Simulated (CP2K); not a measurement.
# C4H6 (Bicyclo[1.1.0]butane) at revPBE-D3(BJ)/TZV2P-MOLOPT-PBE-GTH (core potential)

What is the energy change on altering one bond length of C4H6 (Bicyclo[1.1.0]butane) at revPBE-D3(BJ)/TZV2P-MOLOPT-PBE-GTH (core potential)? 

Program for the calculation: CP2K 2026.2.

**Experimental background.**

From NIST CCCBDB, for the gas: dipole moment 0.68 D.

The runs below are set against these values where they give the same quantity.

## Step 1: The system as given

C4H6: 10 atoms, total charge 0, spin state singlet. SMILES: `C1C2CC12`. Geometry: relaxed at PBE0-D4/def2-TZVP.

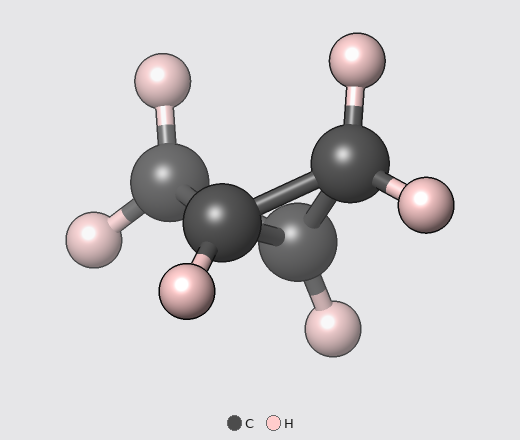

The structure, seen from a chosen angle (carbon dark grey, hydrogen pink).

## Step 2: A single-point energy at revPBE-D3(BJ)/TZV2P-MOLOPT-PBE-GTH (core potential)

The input, molecule.xyz:

```xyz
10

C     -0.500360     0.926240    -0.506260
C     -0.480080    -0.553570    -0.339790
C      0.234320    -0.614330     0.965540
C      0.762290     0.222750    -0.147350
H     -0.581140     1.306650    -1.520300
H     -0.999060     1.537560     0.247130
H     -0.700790    -1.335320    -1.047900
H     -0.206710    -0.123920     1.834450
H      0.771970    -1.530770     1.190450
H      1.699560     0.164700    -0.675970
```

The input, calc.inp:

```
&GLOBAL
  PROJECT calc
  RUN_TYPE ENERGY
  PRINT_LEVEL MEDIUM
&END

&FORCE_EVAL
  METHOD Quickstep
  &DFT
    BASIS_SET_FILE_NAME BASIS_MOLOPT_UZH
    POTENTIAL_FILE_NAME POTENTIAL_UZH
    CHARGE 0
    MULTIPLICITY 1
    &QS
      METHOD GPW
      EPS_DEFAULT 1.0E-10
    &END
    &MGRID
      CUTOFF 400
      REL_CUTOFF 50
      NGRIDS 4
    &END
    &POISSON
      PERIODIC NONE
      POISSON_SOLVER MULTIPOLE
    &END
    &SCF
      SCF_GUESS ATOMIC
      EPS_SCF 1.0E-06
      MAX_SCF 30
      &OT ON
        MINIMIZER DIIS
        PRECONDITIONER FULL_ALL
      &END
      &OUTER_SCF
        EPS_SCF 1.0E-06
        MAX_SCF 5
      &END
    &END
    &XC
      &XC_FUNCTIONAL
        &PBE
          PARAMETRIZATION REVPBE
        &END
      &END
      &VDW_POTENTIAL
        POTENTIAL_TYPE PAIR_POTENTIAL
        &PAIR_POTENTIAL
          TYPE DFTD3(BJ)
          PARAMETER_FILE_NAME dftd3.dat
          REFERENCE_FUNCTIONAL revPBE
          R_CUTOFF 15
        &END
      &END
    &END
    &PRINT
      &MOMENTS
        PERIODIC F
        REFERENCE COM
        MAX_MOMENT 1
      &END
      &MO_CUBES
        NLUMO 5
        NHOMO -1
        WRITE_CUBE F
      &END
      &HIRSHFELD OFF
      &END
    &END
  &END
  &SUBSYS
    &CELL
      ABC [angstrom] 9.7 10.1 10.4
      PERIODIC NONE
    &END
    &TOPOLOGY
      COORD_FILE_NAME molecule.xyz
      COORD_FILE_FORMAT XYZ
      &CENTER_COORDINATES
      &END
    &END
    &KIND C
      BASIS_SET TZV2P-MOLOPT-PBE-GTH-q4
      POTENTIAL GTH-PBE-q4
    &END
    &KIND H
      BASIS_SET TZV2P-MOLOPT-PBE-GTH-q1
      POTENTIAL GTH-PBE-q1
    &END
  &END
&END
```

Launch:

```
$ OMP_NUM_THREADS=1 cp2k.psmp -i calc.inp -o calc.out
```

Log, cut to the lines that bear on the results:

```text
CP2K| version string:                                       CP2K version 2026.2
[...]
 GLOBAL| Method name                                                        CP2K
[...]
 GLOBAL| Run type                                                         ENERGY
[...]
 DFT| Spin restricted Kohn-Sham (RKS) calculation                            RKS
 DFT| Multiplicity                                                             1
[...]
 DFT| Charge                                                                   0
[...]
 FUNCTIONAL| PBE:
[...]
 QS| Method:                                                                 GPW
[...]
 QS| Density cutoff [a.u.]:                                                200.0
[...]
 QS| Relative density cutoff [a.u.]:                                        25.0
[...]
                             - Atoms:                                         10
[...]
                             - Spherical basis functions:                    200
[...]
 Number of electrons:                                                         22
[...]
     1 OT DIIS     0.15E+00    1.0     0.13473444       -23.6769692823 -2.37E+01
[...]
    23 OT DIIS     0.15E+00    1.1     0.00000080       -26.2966809709 -6.69E-11
  *** SCF run converged in    23 steps ***
[...]
  Overlap energy of the core charge distribution:               0.00000236494699
  Self energy of the core charge distribution:                -61.76468555576952
  Core Hamiltonian energy:                                     19.88178928075650
  Hartree energy:                                              24.82318549499667
  Exchange-correlation energy:                                 -9.22066807720106
  Dispersion energy:                                           -0.01630447862774
  Total energy:                                               -26.29668097089816
[...]
                     Mulliken Population Analysis
 #  Atom  Element  Kind  Atomic population                           Net charge
       1     C        1          3.992381                              0.007619
       2     C        1          3.852673                              0.147327
       3     C        1          3.991272                              0.008728
       4     C        1          3.851040                              0.148960
       5     H        2          1.057079                             -0.057079
       6     H        2          1.051202                             -0.051202
       7     H        2          1.047712                             -0.047712
       8     H        2          1.051453                             -0.051453
       9     H        2          1.057244                             -0.057244
      10     H        2          1.047944                             -0.047944
 # Total charge                             22.000000                 -0.000000
[...]
  Dipole moment [Debye]
    X=  0.3139093E+00 Y= -0.3636260E+00 Z= -0.5311047E+00  Total=      0.7161251
[...]
 WARNING : did not converge in ot_eigensolver
 number of iterations          299  exceeded maximum
 current gradient / target gradient   8.4979733299390259E-005  /    1.0000000000000001E-005
[...]
 HOMO - LUMO gap [eV] :    7.231799
 ENERGY| Total FORCE_EVAL ( QS ) energy [hartree]            -26.296680970898162
[...]
```

Run time: 28 s. Hardware: 1 thread of Arm Neoverse V2, shared host; peak memory 0.79 GiB.

## Step 3: The distorted shape, same level

The input, molecule.xyz:

```xyz
10

C     -0.435736     0.621911     0.304974
C     -0.415456    -0.857899     0.471444
C      0.298944    -0.918659     1.776774
C      0.826914    -0.081579     0.663884
H     -0.581140     1.306650    -1.520300
H     -0.934436     1.233231     1.058364
H     -0.636166    -1.639649    -0.236666
H     -0.142086    -0.428249     2.645684
H      0.836594    -1.835099     2.001684
H      1.764184    -0.139629     0.135264
```

The input, job.inp:

```
&GLOBAL
 PROJECT job
 RUN_TYPE ENERGY
 PRINT_LEVEL MEDIUM
&END

&FORCE_EVAL
 METHOD Quickstep
 &DFT
  BASIS_SET_FILE_NAME BASIS_MOLOPT_UZH
  POTENTIAL_FILE_NAME POTENTIAL_UZH
  CHARGE 0
  MULTIPLICITY 1
  # Quickstep
  &QS
   METHOD GPW
   EPS_DEFAULT 1.0E-10
  &END
  # plane-wave cutoff in Ry
  &MGRID
   CUTOFF 400
   REL_CUTOFF 50
   NGRIDS 4
  &END
  &POISSON
   PERIODIC NONE
   POISSON_SOLVER MULTIPOLE
  &END
  # self-consistent field
  &SCF
   SCF_GUESS ATOMIC
   EPS_SCF 1.0E-06
   MAX_SCF 80
   ADDED_MOS 5
   &DIAGONALIZATION
    ALGORITHM STANDARD
   &END
   &MIXING
    METHOD DIRECT_P_MIXING
    ALPHA 0.4
   &END
  &END
  # functional
  &XC
   &XC_FUNCTIONAL
    &PBE
     PARAMETRIZATION REVPBE
    &END
   &END
   &VDW_POTENTIAL
    POTENTIAL_TYPE PAIR_POTENTIAL
    &PAIR_POTENTIAL
     TYPE DFTD3(BJ)
     PARAMETER_FILE_NAME dftd3.dat
     REFERENCE_FUNCTIONAL revPBE
     R_CUTOFF 15
    &END
   &END
  &END
  &PRINT
   &MOMENTS
    PERIODIC F
    REFERENCE COM
    MAX_MOMENT 1
   &END
   &MO ON
    ENERGIES T
    OCCUPATION_NUMBERS T
    NDIGITS 6
    &EACH
     QS_SCF 0
    &END
    ADD_LAST NUMERIC
   &END
   &HIRSHFELD OFF
   &END
  &END
 &END
 # structure
 &SUBSYS
  # vacuum box
  &CELL
   ABC [angstrom] 9.7 10.1 11.2
   PERIODIC NONE
  &END
  &TOPOLOGY
   COORD_FILE_NAME molecule.xyz
   COORD_FILE_FORMAT XYZ
   &CENTER_COORDINATES
   &END
  &END
  &KIND C
   BASIS_SET TZV2P-MOLOPT-PBE-GTH-q4
   POTENTIAL GTH-PBE-q4
  &END
  &KIND H
   BASIS_SET TZV2P-MOLOPT-PBE-GTH-q1
   POTENTIAL GTH-PBE-q1
  &END
 &END
&END
```

Launch:

```
$ OMP_NUM_THREADS=1 cp2k.psmp -i job.inp -o job.out
```

Log, cut to the lines that bear on the results:

```text
CP2K| version string:                                       CP2K version 2026.2
[...]
 GLOBAL| Method name                                                        CP2K
[...]
 GLOBAL| Run type                                                         ENERGY
[...]
 DFT| Spin restricted Kohn-Sham (RKS) calculation                            RKS
 DFT| Multiplicity                                                             1
[...]
 DFT| Charge                                                                   0
[...]
 FUNCTIONAL| PBE:
[...]
 QS| Method:                                                                 GPW
[...]
 QS| Density cutoff [a.u.]:                                                200.0
[...]
 QS| Relative density cutoff [a.u.]:                                        25.0
[...]
                             - Atoms:                                         10
[...]
                             - Spherical basis functions:                    200
[...]
 Number of electrons:                                                         22
[...]
     1 P_Mix/Diag. 0.40E+00    1.1     0.70291005       -25.8820658912 -2.59E+01
[...]
    16 DIIS/Diag.  0.78E-06    1.3     0.00000090       -26.1770031168 -1.08E-11
  *** SCF run converged in    16 steps ***
[...]
  Overlap energy of the core charge distribution:               0.00000200740280
  Self energy of the core charge distribution:                -61.76468555576952
  Core Hamiltonian energy:                                     19.50451796519485
  Hartree energy:                                              25.14906080838367
  Exchange-correlation energy:                                 -9.04878454821678
  Dispersion energy:                                           -0.01711379383201
  Total energy:                                               -26.17700311683698
[...]
  Dipole moment [Debye]
    X=  0.5745201E+00 Y= -0.1045476E+01 Z=  0.5357848E+00  Total=      1.3077306
 ENERGY| Total FORCE_EVAL ( QS ) energy [hartree]            -26.177003116836978
[...]
```

Wall time 21 s (1 thread of Arm Neoverse V2, shared host); peak memory 0.84 GiB.

## Step 4: Summary of results

Level: revPBE-D3(BJ)/TZV2P-MOLOPT-PBE-GTH (core potential).

| quantity | value |
| --- | --- |
| first shape: total energy | -26.29668 Eh |
| first shape: dipole moment | 0.72 D |
| first shape: HOMO energy | -5.76 eV |
| first shape: LUMO energy | 1.47 eV |
| first shape: HOMO–LUMO gap | 7.23 eV |
| first shape: dispersion energy | -42.81 kJ/mol |
| distorted shape: total energy | -26.17700 Eh |
| distorted shape: dipole moment | 1.31 D |
| distorted shape: HOMO energy | -6.01 eV |
| distorted shape: LUMO energy | -2.56 eV |
| distorted shape: HOMO–LUMO gap | 3.45 eV |
| distorted shape: dispersion energy | -44.93 kJ/mol |
| energy change with the C1–H5 bond stretched from 1.086 to 1.955 Å | 3.257 eV |

In words: One bond (distorted shape) is far stretched, which a spin-restricted single reference describes badly; a broken-symmetry solution may lie lower. With the C1–H5 bond stretched from 1.086 to 1.955 Å the energy rises by 3.26 eV (314 kJ/mol). The first shape isn't relaxed at this level, so the change isn't measured from a minimum. A restricted reference can't describe the breaking bond well at this length. The measured dipole moment is 0.68 D (NIST CCCBDB); the computed value is 0.04 D (5 %) too high.
